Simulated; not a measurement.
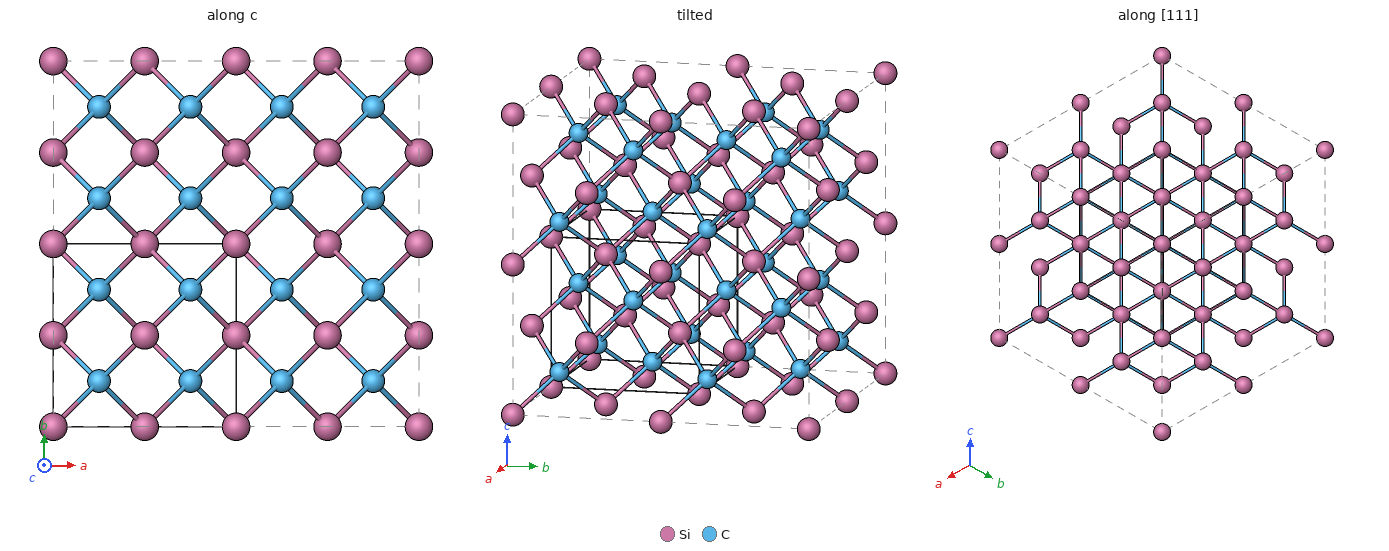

Ball-and-stick representation of a periodic structure, projected along the c axis, slightly off an axis and along [111]. A 2×2×2 array of cells is drawn; the conventional unit cell has the solid edges.

- The solid is SiC.
- Symmetry: F-43m (No. 216), face-centred cubic lattice.
- Its structure type: zinc blende (sphalerite type).
- The cell comprises 4 formula units: 4 Si, 4 C.
- About every Si there are four C in a tetrahedral arrangement. Each C is bonded to four Si in a tetrahedral arrangement.
- The bonds build a three-dimensional framework.

It goes back to a structure as deposited in the Crystallography Open Database. The cell was then strained or its atoms displaced on purpose. The atoms were relaxed in a fixed cell with DFT, PBE, plane-wave PAW, scalar-relativistic, frozen cores.

At this level of theory the cell isn't at rest (compressed, at 8 GPa), so its distances can differ from those at equilibrium, the more so the softer the solid.

Cost: the run behind this (2 atoms in its input) took 10 s on one thread of Intel Xeon at 2.5 GHz (Skylake/Cascade Lake), with a peak memory of 0.37 GiB. The host was shared, and the program was a development build.
